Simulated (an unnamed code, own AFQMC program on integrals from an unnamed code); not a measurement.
# NHO (singlet): quantum Monte Carlo beside coupled cluster at distance N1–O2 = 1.190 Å, cc-pVDZ, part 2 of 2

unnamed code, Gaussian basis, and an in-house AFQMC program on its integrals; all values are calculated; cc-pVDZ, frozen cores. The steps go on from the part before.

### Step 14. UHF

in.yaml reads:

```yaml
crystal:
  periodic: [false, false, false]
  atoms:
    - {symbol: N, position_ang: [0.000000, -0.133916, 0.588487]}
    - {symbol: O, position_ang: [0.000000, 0.066844, -0.584306]}
    - {symbol: H, position_ang: [0.000000, 0.799908, 1.097088]}
basis:
  gaussian: {orbitals: cc-pVDZ}
magnetization: {spin_polarized: true, initial_magnetization: 0}
hamiltonian: {xc: hf}
output: {orbitals: {seedname: orbitals}}
```

Started as:

```
dft run in.yaml --threads 1 --pin off --events-out ev --progress --plain --max-ram 1382MiB
```

Output, cut to the lines that bear on the results:

```text
Functional definition: HF
  name "HF"
  cite "Fock, Z. Phys. 61, 126 (1930) doi:10.1007/BF01340294"
  parent pbe
[...]
309 factors; integrals over basis functions are off by at most 1.7e-3 eV
[...]
mean field -3532.12857696 eV, -129.8033310407 hartree, gradient 8.9e-6 eV, S^2 0.406708; 6 other end points of the search recorded, 0 dependent functions left out
reference -3532.12857696 eV, -129.8033310407 hartree; 8, 8 occupied and 25, 25 virtual orbitals, 309 factors
Total energy: -3532.12857696 eV, -129.8033310407 hartree
```

Run time: 0.51 s. Hardware: 1 thread of Arm Neoverse V1, shared host.

From the report: ⟨S²⟩ of the determinant 0.407 (pure singlet: 0.00).

### Step 15. CCSD(T) on UHF

in.yaml: that of step 14 with these lines changed.

```diff
@@ -9,3 +9,2 @@
 magnetization: {spin_polarized: true, initial_magnetization: 0}
-hamiltonian: {xc: hf}
-output: {orbitals: {seedname: orbitals}}
+correlation: {method: ccsd_t, electrons: outside_noble_gas, hamiltonian_folder: ham}
```

Launched as before.

Output, cut to the lines that bear on the results:

```text
Functional definition: HF
  name "HF"
  cite "Fock, Z. Phys. 61, 126 (1930) doi:10.1007/BF01340294"
  parent pbe
[...]
309 factors; integrals over basis functions are off by at most 1.7e-3 eV
[...]
mean field -3532.12857696 eV, -129.8033310407 hartree, gradient 3.7e-6 eV, S^2 0.406708; 13 other end points of the search recorded, 0 dependent functions left out
determinant -3532.12857696 eV, -129.8033310407 hartree, with singles and doubles -3541.70103925 eV, -130.1551125412 hartree
determinant -3531.57153572 eV, -129.7828601526 hartree, with singles and doubles -3540.49434088 eV, -130.1107671939 hartree
determinant -3532.10262557 eV, -129.8023773445 hartree, with singles and doubles -3541.78367612 eV, -130.1581493903 hartree
determinant -3532.03792737 eV, -129.7999997296 hartree, with singles and doubles -3541.79635771 eV, -130.1586154300 hartree
2 core orbitals not correlated: weight in the atoms' cores, before any rotation towards them, 1.000 or more for the frozen orbitals, at most 0.000 for the correlated occupied ones
reference -3532.12857696 eV, -129.8033310407 hartree; 6, 6 occupied and 25, 25 virtual orbitals, 309 factors
second order -8.82612341 eV of doubles, -0.00000000 eV of singles
cycle   1  -9.57751535 eV  change   -5.1e-3 eV  update   1.1e-2
[...]
cycle  14  -9.65031078 eV  change   -1.7e-6 eV  update   8.2e-6
perturbative correction -0.29995214 eV, -0.0110230379 hartree
Total energy: -3542.07883988 eV, -130.1689964585 hartree
```

It took 2.1 s on 1 thread of Arm Neoverse V1, shared host.

From the report: ⟨S²⟩ of the determinant 0.407 (pure singlet: 0.00); correlation -9.9503 eV; T1 0.082; largest double amplitude 0.12.

This run also writes the integrals to the folder ham.

### Step 16. CCSDT(Q) on UHF

in.yaml: that of step 15 with these lines changed.

```diff
@@ -9,2 +9,2 @@
 magnetization: {spin_polarized: true, initial_magnetization: 0}
-correlation: {method: ccsd_t, electrons: outside_noble_gas, hamiltonian_folder: ham}
+correlation: {method: ccsdt_q, electrons: outside_noble_gas}
```

Same command.

Output, cut to the lines that bear on the results:

```text
Functional definition: HF
  name "HF"
  cite "Fock, Z. Phys. 61, 126 (1930) doi:10.1007/BF01340294"
  parent pbe
[...]
573 factors; integrals over basis functions are off by at most 1.8e-7 eV
[...]
mean field -3532.12862503 eV, -129.8033328070 hartree, gradient 3.7e-6 eV, S^2 0.406736; 13 other end points of the search recorded, 0 dependent functions left out
determinant -3532.12862503 eV, -129.8033328070 hartree, with singles and doubles -3541.70107119 eV, -130.1551137151 hartree
determinant -3531.57160087 eV, -129.7828625467 hartree, with singles and doubles -3540.49440123 eV, -130.1107694121 hartree
determinant -3532.10266582 eV, -129.8023788236 hartree, with singles and doubles -3541.78371729 eV, -130.1581509032 hartree
determinant -3532.03796478 eV, -129.8000011043 hartree, with singles and doubles -3541.79639861 eV, -130.1586169331 hartree
2 core orbitals not correlated: weight in the atoms' cores, before any rotation towards them, 1.000 or more for the frozen orbitals, at most 0.000 for the correlated occupied ones
reference -3532.12862503 eV, -129.8033328070 hartree; 6, 6 occupied and 25, 25 virtual orbitals, 573 factors
second order -8.82614364 eV of doubles, -0.00000000 eV of singles
cycle   1  -8.94301078 eV  change   -1.2e-1 eV  update   1.0e-1
[...]
cycle  31  -9.98728359 eV  change    1.3e-7 eV  update   2.3e-7
perturbative correction -0.04728557 eV, -0.0017377126 hartree
Total energy: -3542.16319419 eV, -130.1720964220 hartree
```

Run time: 27 s. Hardware: 1 thread of Arm Neoverse V1, shared host.

From the report: ⟨S²⟩ of the determinant 0.407 (pure singlet: 0.00); correlation -10.0346 eV; T1 0.092; largest double amplitude 0.13.

### Step 17. Phaseless AFQMC, CISD trial on UHF

It reads the integrals that the CCSD(T) run on this determinant wrote.

Started as:

```
afqmc ham --method phaseless --trial cisd --walkers 90 --populations 1 --least-time 40 --time-step 0.005 --steps-per-block 50 --equilibration-blocks 28 --max-blocks 300 --target-error 0.00042 --factor-cut 1e-05 --start spin_pure --seed 425 --release-times 0.24,0.51,0.99,1.62,2.4 --release-step 0.03 --release-every 4 --taylor-order 6
```

Output:

```text
orbitals 31  electrons 6 6  factors 233 of 309
reference energy -129.80333104 Eh
CCSD correlation -0.35464221 Eh in 20 cycles, weight of the determinant in the CISD state 0.7589
energy of the start -130.116804 Eh
 block  time / (1/Eh)  mean weight  energy / Eh
     1     0.250  0.9990  -130.140267
     2     0.500  1.0024  -130.154107
     3     0.750  0.9984  -130.160533
     4     1.000  1.0026  -130.154398
     5     1.250  0.9984  -130.158306
     6     1.500  1.0003  -130.163306
     7     1.750  1.0039  -130.167557
     8     2.000  1.0009  -130.173514
     9     2.250  1.0016  -130.169420
    10     2.500  0.9992  -130.204632
    17     4.250  1.0002  -130.165024
    25     6.250  1.0003  -130.181425
    33     8.250  1.0011  -130.179932
    41    10.250  1.0018  -130.173570
    49    12.250  0.9998  -130.173753
    57    14.250  1.0002  -130.176493
    65    16.250  1.0007  -130.153317
    73    18.250  1.0007  -130.158887
    81    20.250  0.9981  -130.165083
    89    22.250  1.0018  -130.172821
    97    24.250  1.0006  -130.167306
   105    26.250  1.0008  -130.154744
   113    28.250  1.0032  -130.177108
   121    30.250  1.0028  -130.163560
   129    32.250  1.0014  -130.180605
   137    34.250  0.9999  -130.170584
   145    36.250  0.9984  -130.169438
   153    38.250  1.0037  -130.190379
   161    40.250  0.9984  -130.170271
   169    42.250  0.9994  -130.172248
   177    44.250  0.9979  -130.174389
   185    46.250  1.0013  -130.170650
   193    48.250  0.9953  -130.144857
   201    50.250  0.9988  -130.178668
   209    52.250  1.0003  -130.164658
   217    54.250  0.9980  -130.183359
   225    56.250  1.0015  -130.157557
   233    58.250  0.9999  -130.169567
   241    60.250  1.0005  -130.166722
   249    62.250  1.0017  -130.171852
   257    64.250  0.9988  -130.171258
   265    66.250  1.0005  -130.157760
   273    68.250  0.9991  -130.193206
   281    70.250  1.0016  -130.166260
   289    72.250  0.9997  -130.170319
   297    74.250  1.0014  -130.172332
   305    76.250  0.9996  -130.156955
   313    78.250  0.9998  -130.167001
   321    80.250  0.9996  -130.160029
blocks merged  error / Eh  count
     1  0.000518  300
     2  0.000590  150
     4  0.000660  75
     8  0.000750  37
    16  0.000809  18
    32  0.000481  9
released: time / (1/Eh)  energy / Eh  error  mean overlap
  0.24  -130.171343  0.000802  1.0022
  0.51  -130.172229  0.000851  0.9947
  0.99  -130.172436  0.001206  0.9904
  1.62  -130.172095  0.001207  0.9827
  2.40  -130.173627  0.001611  0.9816
energy -130.170874 +/- 0.000809 Eh
```

Energy -3542.1299 ± 0.0220 eV. Caveats: constraint bias not in the error; error above the target.

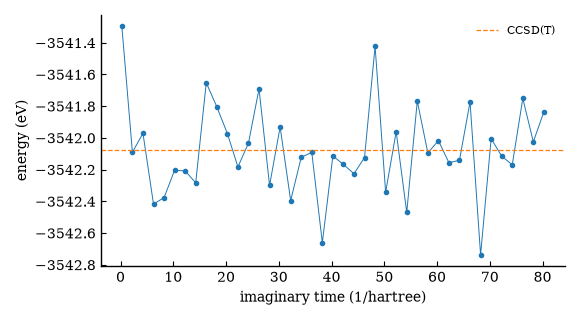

Block energies along the walk.

### Step 18. Phaseless AFQMC, single-determinant trial on UHF

It reads the integrals that the CCSD(T) run on this determinant wrote.

Started as:

```
afqmc ham --method phaseless --trial hf --walkers 180 --populations 1 --least-time 40 --time-step 0.005 --steps-per-block 20 --equilibration-blocks 112 --max-blocks 600 --target-error 0.00126 --factor-cut 1e-05 --start spin_pure --seed 9002 --taylor-order 6
```

Output:

```text
orbitals 31  electrons 6 6  factors 233 of 309
reference energy -129.80333104 Eh
CCSD correlation -0.35464221 Eh in 20 cycles, weight of the determinant in the CISD state 0.7589
energy of the start -129.811292 Eh
 block  time / (1/Eh)  mean weight  energy / Eh
     1     0.100  1.0030  -129.927158
     2     0.200  1.0028  -129.998274
     3     0.300  1.0012  -130.029882
     4     0.400  1.0039  -130.036674
     5     0.500  1.0035  -130.093885
     6     0.600  1.0019  -130.098601
     7     0.700  0.9983  -130.121680
     8     0.800  0.9996  -130.116148
     9     0.900  1.0001  -130.126625
    10     1.000  0.9995  -130.136472
    18     1.800  1.0001  -130.142492
    35     3.500  1.0012  -130.156533
    52     5.200  0.9989  -130.165220
    69     6.900  0.9982  -130.192293
    86     8.600  0.9989  -130.131376
   103    10.300  1.0000  -130.226303
   120    12.000  1.0000  -130.145180
   137    13.700  1.0016  -130.169611
   154    15.400  0.9992  -130.130496
   171    17.100  1.0020  -130.179356
   188    18.800  1.0023  -130.126568
   205    20.500  1.0008  -130.216757
   222    22.200  0.9994  -130.133924
   239    23.900  0.9989  -130.138420
   256    25.600  1.0002  -130.203745
   273    27.300  0.9967  -130.144342
   290    29.000  1.0021  -130.207740
   307    30.700  0.9998  -130.147128
   324    32.400  0.9977  -130.120670
   341    34.100  0.9999  -130.196362
   358    35.800  1.0003  -130.147076
   375    37.500  0.9993  -130.172229
   392    39.200  1.0022  -130.181985
   409    40.900  0.9992  -130.211182
   426    42.600  1.0004  -130.139669
   443    44.300  0.9991  -130.135128
   460    46.000  0.9980  -130.169121
   477    47.700  0.9996  -130.139774
   494    49.400  0.9981  -130.139317
   511    51.100  1.0003  -130.164027
   528    52.800  1.0025  -130.148706
   545    54.500  1.0009  -130.144690
   562    56.200  0.9992  -130.149329
   579    57.900  0.9990  -130.211067
   596    59.600  1.0002  -130.121706
   613    61.300  1.0001  -130.230414
   630    63.000  0.9983  -130.191533
   647    64.700  1.0003  -130.156970
   664    66.400  1.0013  -130.180442
   681    68.100  0.9996  -130.209781
   698    69.800  1.0000  -130.172524
blocks merged  error / Eh  count
     1  0.000983  600
     2  0.001256  300
     4  0.001533  150
     8  0.001797  75
    16  0.001591  37
    32  0.001467  18
    64  0.001665  9
energy -130.168988 +/- 0.001591 Eh
```

Energy -3542.0786 ± 0.0433 eV. Caveats: constraint bias not in the error.

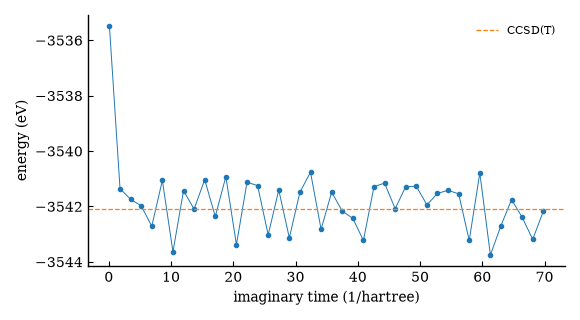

Block energies along the walk.

### Step 19. Free-projection AFQMC, CISD trial on UHF

It reads the integrals that the CCSD(T) run on this determinant wrote.

Started as:

```
afqmc ham --method free --trial cisd --walkers 90 --time-step 0.03 --max-blocks 80 --target-error 0.00042 --factor-cut 1e-05 --seed 9439 --times 0,0.21,0.42,0.81,1.2,1.8,2.4,3 --taylor-order 8
```

Output:

```text
orbitals 31  electrons 6 6  factors 233 of 309
reference energy -129.80333104 Eh
CCSD correlation -0.35464221 Eh in 20 cycles, weight of the determinant in the CISD state 0.7589
repeat  energy at the last time / Eh  error
    10  -130.171544  0.004523
    20  -130.173913  0.002926
    30  -130.173180  0.002102
    40  -130.173623  0.001708
    50  -130.172176  0.001571
    60  -130.171947  0.001450
    70  -130.170558  0.001684
    80  -130.171148  0.001541
time / (1/Eh)  energy / Eh  error  mean overlap
  0.00  -130.157830  0.000492  1.3181
  0.21  -130.164861  0.000487  1.3240
  0.42  -130.168164  0.000523  1.3282
  0.81  -130.171209  0.000687  1.3211
  1.20  -130.171411  0.000751  1.3179
  1.80  -130.171678  0.000897  1.3340
  2.40  -130.170969  0.001230  1.3080
  3.00  -130.171148  0.001541  1.3146
energy -130.171148 +/- 0.001541 Eh
```

Energy -3542.1374 ± 0.0419 eV. The run doesn't count as converged. Caveats: remainder of the start not in the error; start is not spin pure; error above the target.

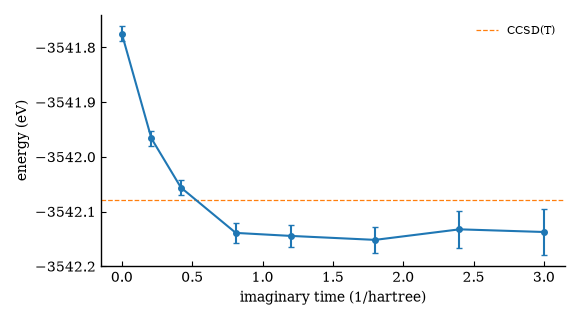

Energy against projection time, with error bars.

### Step 20. Free-projection AFQMC, single-determinant trial on UHF (settings varied)

It reads the integrals that the CCSD(T) run on this determinant wrote.

Started as:

```
afqmc ham --method free --trial hf --walkers 20 --time-step 0.05 --max-blocks 30 --target-error 0.00084 --factor-cut 0.001 --seed 1372 --times 0,2,5,8,12 --taylor-order 8
```

Output:

```text
orbitals 31  electrons 6 6  factors 164 of 309
reference energy -129.80333104 Eh
CCSD correlation -0.35462207 Eh in 20 cycles, weight of the determinant in the CISD state 0.7590
Error: the cluster equations did not converge
```

Hardware: 1 thread of Arm Neoverse V1, shared host.

No energy. The run doesn't count as converged.

### Step 21. All levels side by side

On the RHF determinant, counted from CCSDT(Q) (a yardstick, not exact):

```
                                                             level  energy (eV)  from CCSDT(Q) (meV)  statistical error (meV)
                                                                HF   -3532.0379             +10123.3                                  
                                                               MP2   -3541.4591               +702.0                                  
                                                              CCSD   -3541.7963               +364.9                                  
                                                           CCSD(T)   -3542.1094                +51.8                                  
                                                          CCSDT(Q)   -3542.1612                  0.0                                  
               Phaseless AFQMC, CISD trial, step 0.005, 90 walkers   -3542.1670                 -5.8                     24.1
Phaseless AFQMC, single-determinant trial, step 0.005, 180 walkers   -3542.2472                -86.0                     88.1
          Free-projection AFQMC, CISD trial, step 0.03, 90 walkers   -3542.1781                -16.9                     29.3
```

On the UHF determinant, counted from CCSDT(Q) (a yardstick, not exact):

```
                                                             level  energy (eV)  from CCSDT(Q) (meV)  statistical error (meV)
                                                                HF   -3532.1286             +10034.6                                  
                                                               MP2   -3540.9547              +1208.5                                  
                                                              CCSD   -3541.7789               +384.3                                  
                                                           CCSD(T)   -3542.0788                +84.4                                  
                                                          CCSDT(Q)   -3542.1632                  0.0                                  
               Phaseless AFQMC, CISD trial, step 0.005, 90 walkers   -3542.1299                +33.3                     22.0
Phaseless AFQMC, single-determinant trial, step 0.005, 180 walkers   -3542.0786                +84.6                     43.3
```

The functionals' totals stand on their own zeros and serve differences with other points: PBE -3546.910 eV; r2SCAN -3548.741 eV; PBE0 -3546.739 eV; B3LYP -3550.540 eV; wB97M-V -3549.562 eV; B2PLYP -3547.477 eV.

### Step 22. What came out

What follows sums up all 2 parts.

```
                                                      quantity             value
                                  CCSD(T) on RHF from CCSDT(Q)         +51.8 meV
              Phaseless AFQMC, CISD trial on RHF from CCSDT(Q)   -5.8 ± 24.1 meV
Phaseless AFQMC, single-determinant trial on RHF from CCSDT(Q)  -86.0 ± 88.1 meV
        Free-projection AFQMC, CISD trial on RHF from CCSDT(Q)  -16.9 ± 29.3 meV
                                  CCSD(T) on UHF from CCSDT(Q)         +84.4 meV
              Phaseless AFQMC, CISD trial on UHF from CCSDT(Q)  +33.3 ± 22.0 meV
Phaseless AFQMC, single-determinant trial on UHF from CCSDT(Q)  +84.6 ± 43.3 meV
```

What this shows: On RHF the phaseless walk with the CISD trial lies -5.8 meV from CCSDT(Q), within three error bars. Free projection has no constraint; at the last time it gives -16.9 ± 29.3 meV. On UHF the phaseless walk with the CISD trial lies +33.3 meV from CCSDT(Q), within three error bars. Error bars are statistical and leave out the constraint, the time step and what remains of the start.
